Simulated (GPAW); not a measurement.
**MoSe2 (P6_3/mmc): changed settings of a GW run in GPAW**

What do changed inputs do to GW on MoSe2 (P6_3/mmc)?

Method: PBE and many-body steps on it, plane waves, in GPAW 26.7.0.

The database entry behind the starting cell has ideal inner coordinates that were not refined, so it need not match the best structure at ambient conditions.

**1. The starting structure**

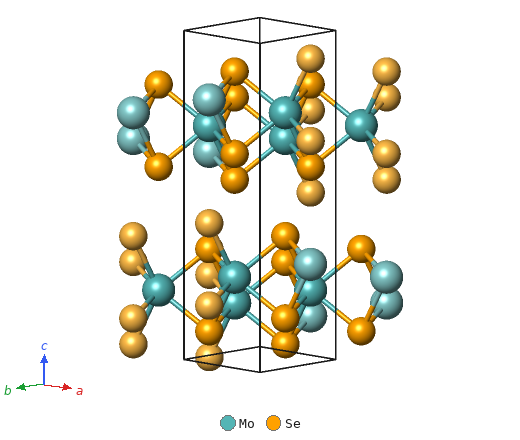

The cell as given, from a free direction (molybdenum teal, selenium orange). 2×2×1 cells are drawn. Some periodic images of atoms are drawn too.

Coordinates:

```
Mo Se
1.0
     3.28800    0.00000    0.00000
    -1.64400    2.84749    0.00000
     0.00000    0.00000   12.90000
Mo Se
2 4
Cartesian
  0.0000 1.8983 3.2250
  1.6440 0.9492 9.6750
  0.0000 1.8983 8.0625
  1.6440 0.9492 1.6125
  0.0000 1.8983 11.2875
  1.6440 0.9492 4.8375
```

The cell and positions come from the Crystallography Open Database and are kept as given unless a step says otherwise.

**2. Base**

This step: GPAW 26.7.0; G0W0 on PBE, plane waves, PAW.

Now the one-shot GW correction: screening in the RPA, then the self-energy of the levels asked for.

Contents of run.py:

```python
import json
import numpy as np
from gpaw.mpi import world
from gpaw.response.g0w0 import G0W0

gw = G0W0('full.gpw',
    filename='gw',
    kpts=[0, 2],
    bands=(24, 28),
    ecut=65,
    nbands=143,
    integrate_gamma='WS',
    mpa={'npoles': 4, 'wrange': [0, 40], 'varpi': 20.0, 'eta0': 0.01, 'eta_rest': 1.0, 'alpha': 1})
gw.calculate()
res = {mode: {k: v for k, v in r.items() if k != 'sigma_eskwn'}
       for mode, r in gw.all_results.items()}

if world.rank == 0:
    with open('result.json', 'w') as f:
        json.dump(res, f, default=lambda x: x.tolist())
```

Started as:

```console
$ mpirun -n 4 gpaw python run.py
```

Numbers of over 12 decimals in the logs are rounded to 6 here.

What it wrote:

```text
Using integrator: PointIntegrator
FrequencyGridDescriptor(from 0.000+0.010j to 40.000+20.000j eV, 8 points)
Nonperiodic BCs:  [False False False]
Using integrator: PointIntegrator
FrequencyGridDescriptor(from 0.000+0.010j to 40.000+20.000j eV, 8 points)
Nonperiodic BCs:  [False False False]
  ___  _ _ _
 |   || | | |
 | | || | | |
 |__ ||_____|
 |___|

BZ k-points: Symmetries present (total): 12

  [... matrices ...]
9 k-points: 3 x 3 x 1 Monkhorst-Pack grid
3 k-points in the irreducible part of the Brillouin zone
       k-points in crystal coordinates                weights
   0:     0.00000000    0.00000000    0.00000000          1/9
   1:     0.33333333    0.00000000    0.00000000          6/9
   2:     0.33333333    0.33333333    0.00000000          2/9

Distributing spins, k-points and bands (1 x 2 x 4) over 4 processes
Number of blocks: 1

Quasi particle states:
k-points (IBZ indices): [0, 2]
Band range: (24, 28)
  [... matrices ...]
Computational parameters:
Plane wave cut-off: 65 eV
Number of bands: 143
Coulomb cutoff: None
Broadening: 0.1 eV

fxc modes: GW
Kernel: RPA
Using multipole approximation:
  Number of poles: 4
  Energy range: Re(E[-1]) = 1.470 Hartree
  Imaginary range: Im(E[-1]) = 0.735 Hartree
  Imaginary shift: Im(E[1]) = 0.037 Hartree
  Imaginary Origin shift: Im(E[0])= 0.000 Hartree
Summing all q:

Calculating screened Coulomb potential
No Coulomb truncation
FrequencyGridDescriptor(from 0.000+0.010j to 40.000+20.000j eV, 8 points)
Removing empty qpoint cache files...

Calculating chi0 body with:
    Ground state adapter containing:
    Number of spins: 1
    Number of kpoints: 9
    Number of irreducible kpoints: 3
    Number of completely occupied states: 26
    Number of partially occupied states: 26
    Occupied states memory: 8.2265625 M / cpu

    Linear response parametrization:
    q_c: [0.0, 0.0, 0.0]
    Number of frequency points: 8
    Planewave cutoff: 65.0
    Number of bands: 143
    Number of planewaves: 149
    Broadening (eta): 1e-06
    comm.size: 4
    kncomm.size: 4
    blockcomm.size: 1

    Memory estimate of potentially large arrays:
        chi0_wGG: 2.710083 M / cpu
Integrating chi0 body.

Symmetries of q_c:
    Direct symmetries (Uq -> q): 12
    Indirect symmetries (TUq -> q): 0
In total 12 allowed symmetries.

  [... matrices ...]
3 groups of equivalent kpoints. 66.666667% reduction.

Integral kind: response function
Integrating chi0 head and wings.

Symmetries of q_c:
    Direct symmetries (Uq -> q): 12
    Indirect symmetries (TUq -> q): 0
In total 12 allowed symmetries.

  [... matrices ...]
3 groups of equivalent kpoints. 66.666667% reduction.

Integral kind: response function wings

Calculating chi0 body with:
    Ground state adapter containing:
    Number of spins: 1
    Number of kpoints: 9
    Number of irreducible kpoints: 3
    Number of completely occupied states: 26
    Number of partially occupied states: 26
    Occupied states memory: 8.2265625 M / cpu

[... the further q-points ...]

Results:
f:      Occupation numbers
eps:     KS-eigenvalues [eV]
vxc:     KS vxc [eV]
exx:     Exact exchange [eV]
sigma:   Self-energies [eV]
dsigma:  Self-energy derivatives
Z:       Renormalization factors
qp:      QP-energies [eV]

k-point 0 (0): (0.000, 0.000, 0.000)                GW
band       f     eps     vxc     exx   sigma  dsigma       Z      qp
                                                                   GW
  24   1.000   7.571 -15.830 -18.009   2.183  -0.309   0.764   7.574
  25   1.000   8.447 -19.227 -19.543   1.151  -0.344   0.744   9.068
  26   0.000  10.848 -18.266 -13.769  -3.284  -0.325   0.754  11.764
  27   0.000  10.848 -18.266 -13.769  -3.284  -0.325   0.754  11.763

k-point 1 (2): (0.333, 0.333, 0.000)                GW
band       f     eps     vxc     exx   sigma  dsigma       Z      qp
                                                                   GW
  24   1.000   7.784 -18.453 -19.292   1.512  -0.349   0.741   8.283
  25   1.000   7.955 -19.052 -19.811   1.503  -0.349   0.741   8.506
  26   0.000   9.315 -20.344 -15.539  -3.226  -0.360   0.735  10.476
  27   0.000   9.315 -20.344 -15.539  -3.226  -0.360   0.735  10.476
```

Elapsed: 28 s, on 4 MPI ranks of Arm Neoverse N1, shared host; peak memory 1.4 GiB; 1.9 min of CPU time.

This step gave:

* G0W0 gap on the points computed: 1.408 eV
* least direct G0W0 gap on the computed points: 1.970 eV
* Z at the valence top: 0.7439
* Z at the conduction bottom: 0.7351
* starting gap on the mesh: 0.8685 eV
* k of the valence top: 0, 0, 0
* k of the conduction bottom: 0.3333, 0.3333, 0

The gap on the mesh goes from 0.87 eV to 1.41 eV, a correction of +0.54 eV.

**3. Number of poles**

run.py: that of step 2 with these lines changed.

```diff
@@ -12,3 +12,3 @@
     integrate_gamma='WS',
-    mpa={'npoles': 4, 'wrange': [0, 40], 'varpi': 20.0, 'eta0': 0.01, 'eta_rest': 1.0, 'alpha': 1})
+    mpa={'npoles': 3, 'wrange': [0, 30], 'varpi': 20.0, 'eta0': 0.01, 'eta_rest': 1.0, 'alpha': 1})
 gw.calculate()
```

Started as:

```console
$ mpirun -n 4 gpaw python run.py
```

What it wrote:

```text
Using integrator: PointIntegrator
FrequencyGridDescriptor(from 0.000+0.010j to 30.000+20.000j eV, 6 points)
Nonperiodic BCs:  [False False False]
Using integrator: PointIntegrator
FrequencyGridDescriptor(from 0.000+0.010j to 30.000+20.000j eV, 6 points)
Nonperiodic BCs:  [False False False]
  ___  _ _ _
 |   || | | |
 | | || | | |
 |__ ||_____|
 |___|

BZ k-points: Symmetries present (total): 12

  [... matrices ...]
9 k-points: 3 x 3 x 1 Monkhorst-Pack grid
3 k-points in the irreducible part of the Brillouin zone
       k-points in crystal coordinates                weights
   0:     0.00000000    0.00000000    0.00000000          1/9
   1:     0.33333333    0.00000000    0.00000000          6/9
   2:     0.33333333    0.33333333    0.00000000          2/9

Distributing spins, k-points and bands (1 x 2 x 4) over 4 processes
Number of blocks: 1

Quasi particle states:
k-points (IBZ indices): [0, 2]
Band range: (24, 28)
  [... matrices ...]
Computational parameters:
Plane wave cut-off: 65 eV
Number of bands: 143
Coulomb cutoff: None
Broadening: 0.1 eV

fxc modes: GW
Kernel: RPA
Using multipole approximation:
  Number of poles: 3
  Energy range: Re(E[-1]) = 1.102 Hartree
  Imaginary range: Im(E[-1]) = 0.735 Hartree
  Imaginary shift: Im(E[1]) = 0.037 Hartree
  Imaginary Origin shift: Im(E[0])= 0.000 Hartree
Summing all q:

Calculating screened Coulomb potential
No Coulomb truncation
FrequencyGridDescriptor(from 0.000+0.010j to 30.000+20.000j eV, 6 points)
Removing empty qpoint cache files...

Calculating chi0 body with:
    Ground state adapter containing:
    Number of spins: 1
    Number of kpoints: 9
    Number of irreducible kpoints: 3
    Number of completely occupied states: 26
    Number of partially occupied states: 26
[...]
q_c: [0.0, 0.0, 0.0]
    Number of frequency points: 6
    Planewave cutoff: 65.0
    Number of bands: 143
    Number of planewaves: 149
    Broadening (eta): 1e-06
    comm.size: 4
    kncomm.size: 4
    blockcomm.size: 1

    Memory estimate of potentially large arrays:
        chi0_wGG: 2.032562 M / cpu
Integrating chi0 body.

Symmetries of q_c:
    Direct symmetries (Uq -> q): 12
    Indirect symmetries (TUq -> q): 0
In total 12 allowed symmetries.

  [... matrices ...]
3 groups of equivalent kpoints. 66.666667% reduction.

Integral kind: response function
Integrating chi0 head and wings.

Symmetries of q_c:
    Direct symmetries (Uq -> q): 12
    Indirect symmetries (TUq -> q): 0
In total 12 allowed symmetries.

  [... matrices ...]
3 groups of equivalent kpoints. 66.666667% reduction.

Integral kind: response function wings

Calculating chi0 body with:
    Ground state adapter containing:
    Number of spins: 1
    Number of kpoints: 9
    Number of irreducible kpoints: 3
    Number of completely occupied states: 26
    Number of partially occupied states: 26
    Occupied states memory: 8.2265625 M / cpu

[... the further q-points ...]

Results:
f:      Occupation numbers
eps:     KS-eigenvalues [eV]
vxc:     KS vxc [eV]
exx:     Exact exchange [eV]
sigma:   Self-energies [eV]
dsigma:  Self-energy derivatives
Z:       Renormalization factors
qp:      QP-energies [eV]

k-point 0 (0): (0.000, 0.000, 0.000)                GW
band       f     eps     vxc     exx   sigma  dsigma       Z      qp
                                                                   GW
  24   1.000   7.571 -15.830 -18.009   2.165  -0.290   0.775   7.560
  25   1.000   8.447 -19.227 -19.543   1.142  -0.330   0.752   9.068
  26   0.000  10.848 -18.266 -13.769  -3.313  -0.306   0.766  11.755
[...]
k-point 1 (2): (0.333, 0.333, 0.000)                GW
band       f     eps     vxc     exx   sigma  dsigma       Z      qp
                                                                   GW
[...]
26   0.000   9.315 -20.344 -15.539  -3.207  -0.347   0.742  10.502
  27   0.000   9.315 -20.344 -15.539  -3.207  -0.347   0.742  10.502
```

Wall time 25 s (4 MPI ranks); peak memory 1.3 GiB.

This step gave:

```
G0W0 gap on the points computed              : 1.434 eV
least direct G0W0 gap on the computed points : 1.989 eV
Z at the valence top                         : 0.7521
Z at the conduction bottom                   : 0.7425
starting gap on the mesh                     : 0.8685 eV
k of the valence top                         : 0, 0, 0
k of the conduction bottom                   : 0.3333, 0.3333, 0
```

Against G0W0 in GPAW (3×3×1 mesh, 143 bands, screening to 65 eV, multipole), the gap moves by +0.026 eV.

**4. The runs together**

Times are wall times on 4 MPI ranks of Arm Neoverse N1, shared host, good to a factor of about two.

```
            run   mesh  bands  screening cutoff (eV)  DFT gap (eV)  gap on the mesh (eV)  direct (eV)  time
           base  3×3×1    143                     65         0.869                 1.408        1.970  28 s
number of poles  3×3×1    143                     65         0.869                 1.434        1.989  25 s
```

**5. Summary of results**

| Quantity | Value |
| --- | --- |
| base | 1.408 eV |
| number of poles | 1.434 eV |
| known limits | not at the basis limit; no spin-orbit coupling; coarse k mesh |

**Reading.** Number of poles: +0.026 eV against base. Bands and cutoff are finite, so the gap is not at the basis limit. The miss can reach some tenths of an eV and take either sign; the mesh is an error of its own. These stock PAW sets were not made for GW; the filled d or f shell of Se lies in the frozen core, which bears on start and correction. In the G0W0 runs levels were corrected at 2 k points alone, so a gap called «on the mesh» is the least over those, and an edge elsewhere would be missed. The 3×3×1 mesh is coarse for this cell, which bears on the long-range parts of exchange and screening. The many-body steps are scalar-relativistic: spin-orbit coupling is not in them.

[Paths, hosts, dates, memory and timing lines, banners, echoed tables and standing remarks are left out of the program output.]

[Logs are printed without paths, hosts, clocks, repeated set-up lines and the standing remarks that a program may print on its own settings, such as how far it seeks lower states.]

[Runs of the session that timed out or met a known fault of the program may be left out.]

[Hosts, paths, dates, database ids (printed as entryN), source tags and the programs' standing remarks are cut or masked in the printed files.]
